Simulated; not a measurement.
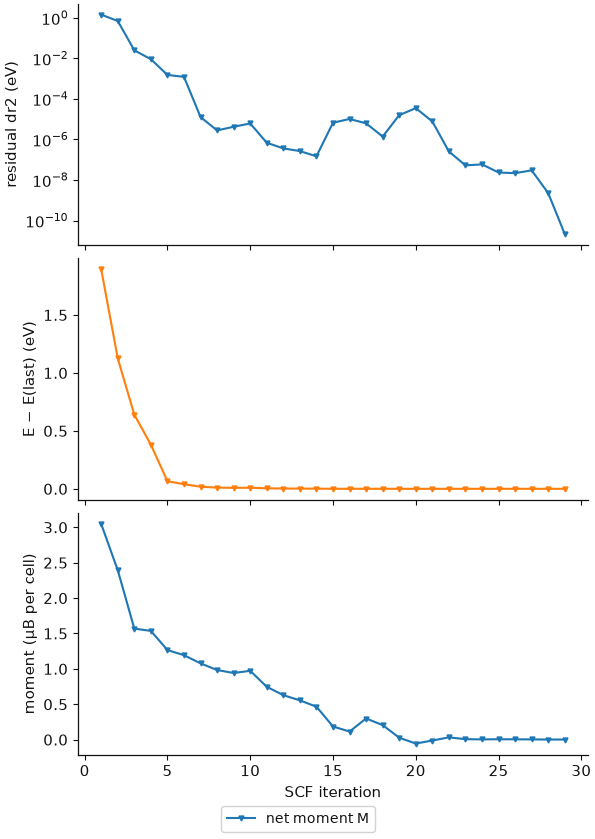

The plot shows the SCF iterations of a calculation: density residual dr2, Harris–Foulkes energy less its last value, magnetic moments. dr2 is the charge part; the magnetisation has a residual of its own.

Program: an electronic-structure code.

```
crystal:
  lattice:
    - [3.026, 0.0, 0.0]
    - [0.0, 3.026, 0.0]
    - [0.0, 0.0, 3.026]
  atoms:
    - { symbol: V, position: [0.0, 0.0, 0.0], spin: 3.0 }
    - { symbol: V, position: [0.5, 0.5, 0.5], spin: 3.0 }
magnetization:
  spin_polarized: true
hamiltonian:
  xc: r2scan
  pseudopotentials: { kind: paw }
basis:
  ecutwfc: 500
kpoints:
  mp_grid: { grid: [10, 10, 10] }
scf:
  occupations: { method: fermi_dirac, width: 0.1 }
  lower_state_search: "off"
output:
  forces: true
  stress: true
  write_density: true
  write_potential: true
  elf: true
  volumetric_format: npy
```

Command:
```bash
dft run input.yaml --threads 2 --pin off --max-ram 5120MiB --backend cpu --events-out ev --progress --plain --runs-dir out
```

Did the calculation converge?

The run converged; it took 29 iterations. The residual falls unevenly and jumps up by a factor of two or more 3 times on the way down, most sharply at step 15 (by a factor of about 50). The program put off closing at iteration 23, as the moment had not settled.

Read the residual at the first and at the last step drawn.

It starts near 1 and ends near 2 × 10⁻¹¹ eV.

What happens to the magnetisation?

The net moment goes from 3.0 to 0.0 μB per cell, so the magnetism dies out.

Cost: the run behind this (2 atoms in its input) took 17 s on 2 threads of AMD EPYC 7R43 (Zen 3), with a peak memory of 0.52 GiB. The host was shared, so the time is rough. The program was a development build.
